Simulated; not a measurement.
# How TlBr (Pm-3m) expands on warming

How much does TlBr expand with temperature?

Main program and level: unnamed code; DFT RPBE, scalar-relativistic, plane waves, PAW.

**1. Starting point**

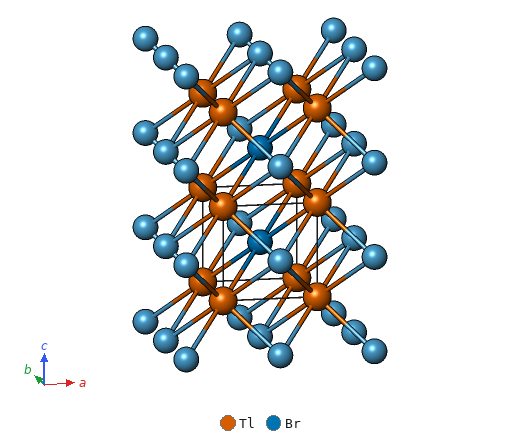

Start, viewed slightly off an axis; thallium orange, bromine blue. 1×1×2 cells are drawn. Some periodic images of atoms are drawn too.

**2. A first coarse run**

Before spending time, one coarse run tells the gap and the pressure of the starting cell.

The input, input.yaml:

```yaml
crystal:
  lattice:
    - [3.98, 0.0, 0.0]
    - [0.0, 3.98, 0.0]
    - [0.0, 0.0, 3.98]
  atoms:
    - { symbol: Tl, position: [0.0, 0.0, 0.0] }
    - { symbol: Br, position: [0.5, 0.5, 0.5] }
kpoints:
  mp_grid: { grid: [4, 4, 4] }
hamiltonian:
  xc: rpbe
scf:
  occupations: { method: gaussian, width: 0.1 }
output:
  forces: true
  stress: true
  eigenvalues: true
```

On the command line:

```console
$ dft run input.yaml --threads 4 --pin off --max-ram 8192MiB --backend cpu --events-out ev --progress --plain --runs-dir out
```

Numbers of over 12 decimals in the logs are rounded to 6 here.

Log:

```text
Engine: dft, x86_64-unknown-linux-gnu
Pseudopotentials: kind: paw
Pseudopotential: Tl, paw, valence charge 13, recommended cutoff 420 eV (normal), Tl.paw
Pseudopotential: Br, paw, valence charge 7, recommended cutoff 420 eV (normal), Br.paw
Functional definition: RPBE
  parameter kappa = 0.804
  parameter beta = 0.066725
  exchange = rpbe_x(kappa = kappa, mu = beta*pi^2/3)
  correlation = pbe_c(beta = beta)
Crystal: 2 atoms, lattice volume = 63.045 Å³
Basis set: ecut = 420 eV, 1237 PW (Γ), exchange–correlation on 54×54×54 points (8 copies of the dense FFT grid, shifted against one another)
Bands: 14, of which v1, the nominal top of the filled ones, is band 10 counted from 1 (9 counted from 0)
Symmetry: 48 space group operations
Space group: Pm-3m (ITA 221), of the structure as read, at distance tolerance 4.0e-5 Å
k-points: 10 of 64
Non-local potential: Tl, projectors of the file, l = 0: 2, l = 1: 2, l = 2: 2, l = 3: 1
Non-local potential: Br, projectors of the file, l = 0: 2, l = 1: 2, l = 2: 2
PAW form: soft (Blöchl's): semilocal exchange-correlation on the pseudo side does not see the compensation charge
PAW frozen core: Tl, regenerated for the run's functional, and the local potential with it (the file was generated under x = pbe(κ = 0.804, μ = 0.219515), c = pbe(β = 0.066725))
PAW frozen core: Br, regenerated for the run's functional, and the local potential with it (the file was generated under x = pbe(κ = 0.804, μ = 0.219515), c = pbe(β = 0.066725))
PAW one-centre angular grid: Tl, 590 points (default); XC on 64 Gauss nodes
PAW one-centre angular grid: Br, 110 points (default); XC on 64 Gauss nodes
Initial density: superposition of atomic densities (neutral atoms: chi_scale 0, normalization atom), corrected by the library's trained network
Initial wavefunctions: pseudopotential atomic-orbital guess
Functional: x = rpbe, c = pbe(β = 0.066725)
SCF iter   1: F=—  HF=-14250.252920 eV  |F-HF|=—  |Δ(HF+E_count)|=         —  Δρ=3.00e-3  dr2=9.39e-3  ethr=1.77e-3  ⟨swp⟩=6.1  Hψ=788  notcnv=0
preconditioner: auto → Resta (q_TF=auto, 2.253 Å⁻¹)  ε∞=3.5  [insulator: Δε(μ)=2.017 eV  Ē_g=13.212 eV  σ=0.100 eV  W_gap=1.00  n_scr=18 (ndim 8)  ℏωp=20.9 eV  f_vac=0.000  D(μ)=0.00/eV (n_scr^D=0)  ε∞_Penn≈3.5]
SCF iter   2: F=—  HF=-14250.250755 eV  |F-HF|=—  |Δ(HF+E_count)|=   2.16e-3  Δρ=1.07e-3  dr2=5.91e-4  ethr=4.69e-5  ⟨swp⟩=2.8  Hψ=318  notcnv=0
SCF iter   3: F=—  HF=-14250.250786 eV  |F-HF|=—  |Δ(HF+E_count)|=   3.06e-5  Δρ=5.05e-4  dr2=1.50e-4  ethr=2.95e-6  ⟨swp⟩=2.1  Hψ=232  notcnv=0
SCF iter   4: F=—  HF=-14250.250861 eV  |F-HF|=—  |Δ(HF+E_count)|=   7.46e-5  Δρ=1.53e-4  dr2=2.22e-5  ethr=7.52e-7  ⟨swp⟩=2.8  Hψ=236  notcnv=0
SCF iter   5: F=—  HF=-14250.250877 eV  |F-HF|=—  |Δ(HF+E_count)|=   1.65e-5  Δρ=2.67e-5  dr2=7.31e-7  ethr=1.11e-7  ⟨swp⟩=2.0  Hψ=216  notcnv=0
SCF iter   6: F=-14250.250878 eV  HF=-14250.250878 eV  |F-HF|=1.53e-8  |Δ(HF+E_count)|=   1.03e-6  Δρ=2.84e-6  dr2=4.27e-9  ethr=5.00e-10  ⟨swp⟩=7.0  Hψ=772  notcnv=0
SCF 1 converged in 6 iterations: F = -14250.250878 eV  dr2 = 4.27e-9
  greatest PAW one-centre occupation: 0.967 electrons in one spin orbital (limit 2), on the Tl atom at site 0 (counted from 0), in its partial waves of l = 2
SCF converged after 6 iterations
Free energy (F): -14250.250878 eV
Harris-Foulkes:  -14250.250878 eV  (|F-HF|=1.53e-8)
Internal energy: -14250.250878 eV  (E = F + TS)
E sigma→0 (E₀):  -14250.250878 eV
Fermi energy:    6.293042 eV
--- Per-component energies (eV) ---
  E_band       = -39.154682
  E_kinetic    = 465.487722
  E_local      = -1222.329236  (includes V_loc(G=0)·N_el)
  E_nonlocal   = 387.326877
  E_hartree    = 428.018512
  E_xc         = -497.146682
  E_vxc        = -245.729607  (∫ρ·V_xc dr)
  E_paw        = -12428.697000  (= ΣΔE_a)
  E_vpaw       = -279.948069  (= ΣTr[D̂ρ^β])
  E_aug_tail   = 0.000033  (compensation charges beyond the density's cutoff)
  E_ewald      = -1382.950630
  E_core_change = 0.039525  (= ΣΔE_core)
  E_smearing   = -0.000000  (= −TS)
  E_closure    = 0.000000  (closes the sum)
  Σ components = -14250.250878   (vs F -14250.250878, Δ=0.00e0)
--- Forces (eV/Å), atoms counted from 1 ---
  atom   1  Tl     0.00000000    -0.00000000    -0.00000000
  atom   2  Br     0.00000000    -0.00000000     0.00000000
  max |Σ_I F_I| component: 5.92e-31 eV/Å
--- Stress (GPa, compression-positive) ---
        3.331356       0.000000       0.000000
        0.000000       3.331356       0.000000
        0.000000       0.000000       3.331356
  P = ⅓ Tr σ = 3.3314 GPa (33.314 kbar)
--- Band table (eV; the first three rows and the last of 10) ---
  k-point 0: bands = [... 6 lower, 0.7136, 3.9966, 3.9966, 3.9966, 12.4365, 12.4365, 12.5943, 12.5943]
  k-point 1: bands = [... 6 lower, 0.2504, 4.2274, 4.2274, 4.3935, 9.4783, 11.8544, 11.8544, 12.8087]
  k-point 2: bands = [... 6 lower, -0.1881, 4.4855, 4.4855, 5.2937, 7.2924, 11.1389, 11.1389, 13.4178]
  k-point 9: bands = [... 6 lower, 2.5673, 3.3853, 3.3853, 3.3853, 7.5549, 7.5549, 7.5549, 18.2665]
```

It took 0.28 s on 4 threads of Intel Xeon 6975P-C (Granite Rapids), shared host; peak memory 0.35 GiB.

In the SCF lines HF is the Harris–Foulkes energy and dr2 the Hartree energy of the density residual, in eV; the loop may stop once dr2 is under the threshold and the program's other checks hold. Hψ counts applications of the Hamiltonian.

A gap read on the k-mesh alone can miss the band edges.

This step gave:

```yaml
pressure: 3.331 GPa
gap_on_the_k_mesh: 1.999 eV
volume_per_atom: 31.52 Å³
```

The start is under 3.3 GPa at this level and looks like an insulator or semiconductor on this mesh.

**3. Relaxation**

The vibrations must be taken about the equilibrium of this functional, not about the starting cell, so the structure is relaxed.

input.yaml, the sections that differ from step 2:

```yaml
kpoints:
  mp_grid: { grid: [8, 8, 8] }
scf:
  occupations: { method: gaussian, width: 0.02 }
output:
  forces: true
  stress: true
  eigenvalues: true
  write_density: true
  write_potential: true
  elf: true
  volumetric_format: npy
relax:
  adjacent_minimum: "off"
  f_tol: 0.005
  max_steps: 80
  cell: { stress_tol: 0.05 }
# crystal, hamiltonian: as in step 2
```

Log:

```text
[...]
Crystal: 2 atoms, lattice volume = 63.045 Å³
Basis set: ecut = 420 eV, 1237 PW (Γ), exchange–correlation on 54×54×54 points (8 copies of the dense FFT grid, shifted against one another)
Bands: 14, of which v1, the nominal top of the filled ones, is band 10 counted from 1 (9 counted from 0)
Symmetry: 48 space group operations
[...]
k-points: 35 of 512
[...]
SCF iter   1: F=—  HF=-14250.263069 eV  |F-HF|=—  |Δ(HF+E_count)|=         —  Δρ=2.71e-3  dr2=7.15e-3  ethr=1.77e-3  ⟨swp⟩=6.7  Hψ=2860  notcnv=0
[...]
SCF iter   6: F=-14250.261430 eV  HF=-14250.261430 eV  |F-HF|=1.76e-8  |Δ(HF+E_count)|=   8.52e-7  Δρ=3.03e-6  dr2=5.96e-9  ethr=5.00e-10  ⟨swp⟩=11.3  Hψ=3994  notcnv=0
SCF 1 converged in 6 iterations: F = -14250.261430 eV  dr2 = 5.96e-9
[...]
relax step   1: F+E_penalty+E_count = -14250.26143016 eV  Δ(F+E_penalty+E_count) = +0.000e0 eV  max|allowed force component| = 8.848e-29 eV/Å  Δτ_max = 0.0000 Å  P = +3.213 GPa  Ω = 63.045 Å³  (6 SCF iters, dr2 threshold 1.00e-7 eV, accepted)
Crystal: 2 atoms, lattice volume = 68.165 Å³
Basis set: ecut = 420 eV, 1357 PW (Γ), exchange–correlation on 54×54×54 points (8 copies of the dense FFT grid, shifted against one another)
[...]
iter 1 solved again at ethr=6.07e-5 eV; its pass at ethr=3.10e-3 eV (dr2=1.21e-2 eV) is discarded
[...]
SCF iter   6: F=-14250.331886 eV  HF=-14250.331886 eV  |F-HF|=2.56e-8  |Δ(HF+E_count)|=   5.22e-7  Δρ=3.77e-6  dr2=9.66e-9  ethr=1.00e-9  ⟨swp⟩=9.7  Hψ=3698  notcnv=0
SCF 2 converged in 6 iterations: F = -14250.331886 eV  dr2 = 9.66e-9
relax step   2: F+E_penalty+E_count = -14250.33188613 eV  Δ(F+E_penalty+E_count) = -7.046e-2 eV  max|allowed force component| = 9.018e-31 eV/Å  Δτ_max = 0.0000 Å  P = +1.377 GPa  Ω = 68.165 Å³  energy of the carried Pulay correction = -7.300e-4 eV  (6 SCF iters, dr2 threshold 2.00e-7 eV, accepted)
Crystal: 2 atoms, lattice volume = 72.584 Å³
Basis set: ecut = 420 eV, 1365 PW (Γ), exchange–correlation on 54×54×54 points (8 copies of the dense FFT grid, shifted against one another)
[...]
SCF iter   6: F=-14250.353882 eV  HF=-14250.353882 eV  |F-HF|=1.17e-8  |Δ(HF+E_count)|=   1.42e-7  Δρ=2.77e-6  dr2=4.80e-9  ethr=1.00e-9  ⟨swp⟩=9.1  Hψ=3670  notcnv=0
SCF 3 converged in 6 iterations: F = -14250.353882 eV  dr2 = 4.80e-9
relax step   3: F+E_penalty+E_count = -14250.35388176 eV  Δ(F+E_penalty+E_count) = -2.200e-2 eV  max|allowed force component| = 1.722e-30 eV/Å  Δτ_max = 0.0000 Å  P = +0.322 GPa  Ω = 72.584 Å³  energy of the carried Pulay correction = -1.290e-3 eV  (6 SCF iters, dr2 threshold 2.00e-7 eV, accepted)
[...]
relax step   4: F+E_penalty+E_count = -14250.35537394 eV  Δ(F+E_penalty+E_count) = -1.492e-3 eV  max|allowed force component| = 2.136e-30 eV/Å  Δτ_max = 0.0000 Å  P = -0.010 GPa  Ω = 74.377 Å³  energy of the carried Pulay correction = -1.502e-3 eV  (5 SCF iters, dr2 threshold 2.00e-7 eV, accepted)
Basis set: ecut = 420 eV, 1419 PW (Γ), exchange–correlation on 60×60×60 points (8 copies of the dense FFT grid, shifted against one another)
[...]
SCF iter   1: F=—  HF=-14250.356268 eV  |F-HF|=—  |Δ(HF+E_count)|=         —  Δρ=1.50e-4  dr2=2.84e-6  ethr=6.10e-6  ⟨swp⟩=2.5  Hψ=4107  notcnv=0
eigensolver tolerance schedule: the retry pair's looser diagonalisation over-reported the residual by 428.57 of it (diagonalisation noise at 5.48 of the residual, at the tolerance the schedule requests for it); recorded, not acted on — ethr = c·dr2/N_el stays at c = 1.0e-1
[...]
SCF iter   2: F=—  HF=-14250.356299 eV  |F-HF|=—  |Δ(HF+E_count)|=   3.07e-5  Δρ=7.52e-5  dr2=5.88e-7  ethr=1.42e-8  ⟨swp⟩=3.1  Hψ=1051  notcnv=0
[...]
SCF iter   6: F=-14250.356318 eV  HF=-14250.356318 eV  |F-HF|=2.91e-11  |Δ(HF+E_count)|=  2.87e-10  Δρ=1.58e-7  dr2=1.75e-11  ethr=1.00e-12  ⟨swp⟩=6.0  Hψ=2379  notcnv=0
SCF 5 converged in 6 iterations: F = -14250.356318 eV  dr2 = 1.75e-11
[...]
relax step   5: F+E_penalty+E_count = -14250.35631796 eV  Δ(F+E_penalty+E_count) = -9.440e-4 eV  max|allowed force component| = 2.794e-30 eV/Å  Δτ_max = 0.0000 Å  P = -0.023 GPa  Ω = 74.377 Å³  stress off target by 2.28e-2 GPa  SCF on the basis re-selected at this cell (its energy is not comparable with the rows above)  (6 SCF iters)
basis re-selected at this cell: Δ(F+E_penalty+E_count) = -9.440e-4 eV, ΔP = -0.013 GPa vs the last step (what re-selecting the basis moved, of the pressure what is left beyond the Pulay correction that the steps carried, after the strain that the cell walked since its last selection, with what the two solves' SCF thresholds leave and, on support functions, any second-order correction that the steps lacked; it is no measure of the basis error at this ecutwfc). The dense FFT grid was sized anew with the basis: this SCF ran on 30×30×30 points, the steps before it on 27×27×27, so part of this shift can come from that change (see relax.cell in the input reference). [rest of the remark cut]
SCF converged after 6 iterations
Free energy (F): -14250.356318 eV
[...]
Internal energy: -14250.356318 eV  (E = F + TS)
E sigma→0 (E₀):  -14250.356318 eV
Fermi energy:    4.481694 eV
[...]
--- Stress (GPa, compression-positive) ---
       -0.022758      -0.000000      -0.000000
       -0.000000      -0.022758       0.000000
        0.000000       0.000000      -0.022758
  P = ⅓ Tr σ = -0.0228 GPa (-0.228 kbar)
--- Band table (eV; the first three rows and the last of 35) ---
  k-point 0: bands = [... 6 lower, -0.9654, 2.6269, 2.6269, 2.6269, 10.0249, 10.0249, 10.0249, 10.8468]
  k-point 1: bands = [... 6 lower, -1.0193, 2.6555, 2.6728, 2.6728, 8.9063, 9.8916, 9.8916, 10.9466]
  k-point 2: bands = [... 6 lower, -1.1570, 2.7884, 2.7884, 2.7963, 7.4115, 9.5649, 9.5649, 11.2367]
  k-point 34: bands = [... 6 lower, 0.4416, 2.1221, 2.1221, 2.1221, 6.1242, 6.1242, 6.1242, 15.3749]
--- Relaxed structure (4 steps of the walk, 4 accepted, 1 SCFs on fresh bases) ---
  F+E_penalty+E_count = -14250.35631796 eV   max|allowed force component| = 2.794e-30 eV/Å   (the final SCF, on the basis selected at the relaxed cell)
  cell:  # Å, volume = 74.3774 Å³
    - [4.205461, 0, 0]
    - [0, 4.205461, 0.0]
    - [0, 0.0, 4.205461]
  atoms:
    - { symbol: Tl, position: [0, 0, 0] }
    - { symbol: Br, position: [0.500000, 0.500000, 0.500000] }
```

Wall time 2 s (4 threads); peak memory 0.43 GiB.

Step by step:

| step | energy less that of the first step (eV) | largest force component (eV/Å) | pressure (GPa) | volume (Å³) |
| --- | --- | --- | --- | --- |
| 1 | 0.0000 | 0.0000 | 3.21 | 63.04 |
| 2 | -0.0705 | 0.0000 | 1.38 | 68.16 |
| 3 | -0.0925 | 0.0000 | 0.32 | 72.58 |
| 4 | -0.0939 | 0.0000 | -0.01 | 74.38 |
| 5* | -0.0949 | 0.0000 | -0.02 | 74.38 |

Relaxation steps marked * repeat the geometry before them on a plane-wave basis chosen anew for their cell, so energy and pressure can jump there.

The run keeps the 48 symmetry operations that it works with, so distortions that break them were not tested.

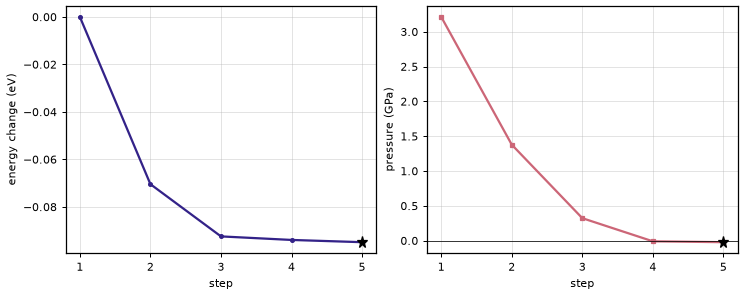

Energy and pressure along the relaxation. Stars mark steps on a basis chosen anew.

| conventional cell, symmetrised | before | after | change |
| --- | --- | --- | --- |
| a (Å) | 3.980 | 4.205 | +5.7 % |
| b (Å) | 3.980 | 4.205 | +5.7 % |
| c (Å) | 3.980 | 4.205 | +5.7 % |
| volume (Å³/atom) | 31.52 | 37.19 | +18.0 % |

The relaxed structure:

```xyz
2
Lattice="4.2055 0.0000 0.0000 0.0000 4.2055 0.0000 0.0000 0.0000 4.2055" Properties=species:S:1:pos:R:3 pbc="T T T"
Tl    0.0000    0.0000    0.0000
Br    2.1027    2.1027    2.1027
```

This step gave:

```yaml
pressure: -0.02276 GPa
gap_on_the_k_mesh: 2.391 eV
volume_per_atom: 37.19 Å³
```

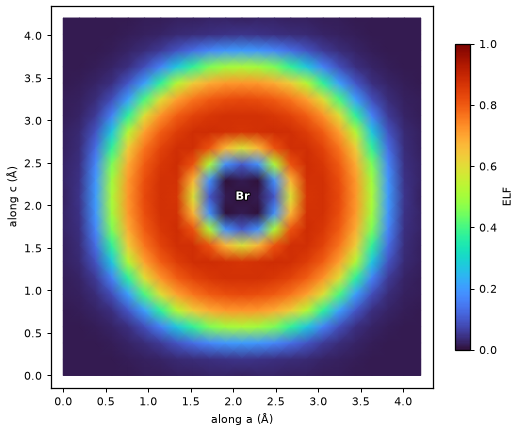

ELF in the ac plane at fractional y = 0.500, with atoms of Br within 0.2 Å of it. It is the smooth field of the valence electrons, not physical close to the nuclei.

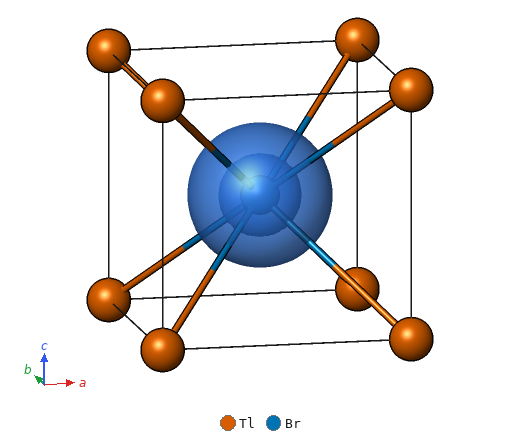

Surface of ELF = 0.8.

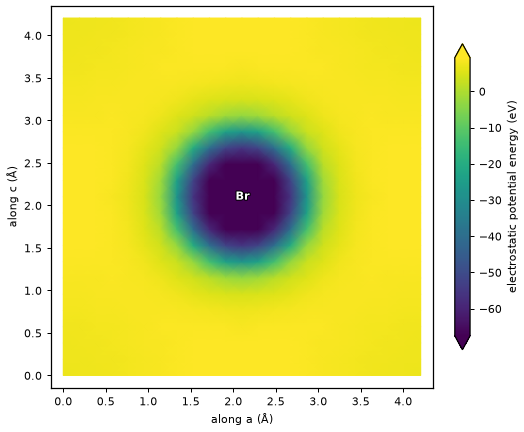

Electrostatic potential energy in the ac plane at fractional y = 0.500, with atoms of Br within 0.2 Å of it. With pseudopotentials it is smooth inside the atoms' cores, unlike the true potential.

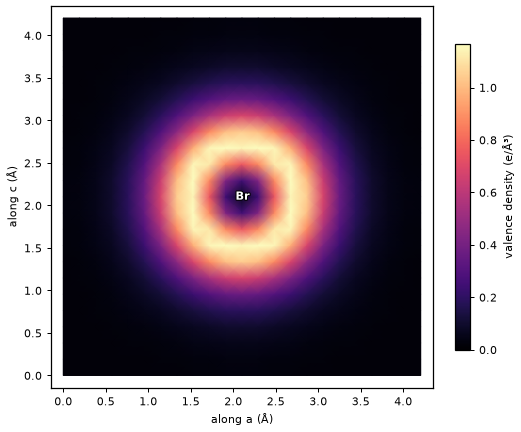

Valence density in the ac plane at fractional y = 0.500, with atoms of Br within 0.2 Å of it. It is the smooth field of the valence electrons, not physical close to the nuclei.

The relaxation ends with a pressure of -0.02 GPa.

[end of part 1 of 3]

[Logs are printed without paths, hosts, clocks, repeated set-up lines and the standing remarks that a program may print on its own settings, such as how far it seeks lower states.]

[Hosts, paths, dates, database ids (printed as entryN), source tags and the programs' standing remarks are cut or masked in the printed files.]

[A step with changed settings may run another functional than the one named; its input shows which.]
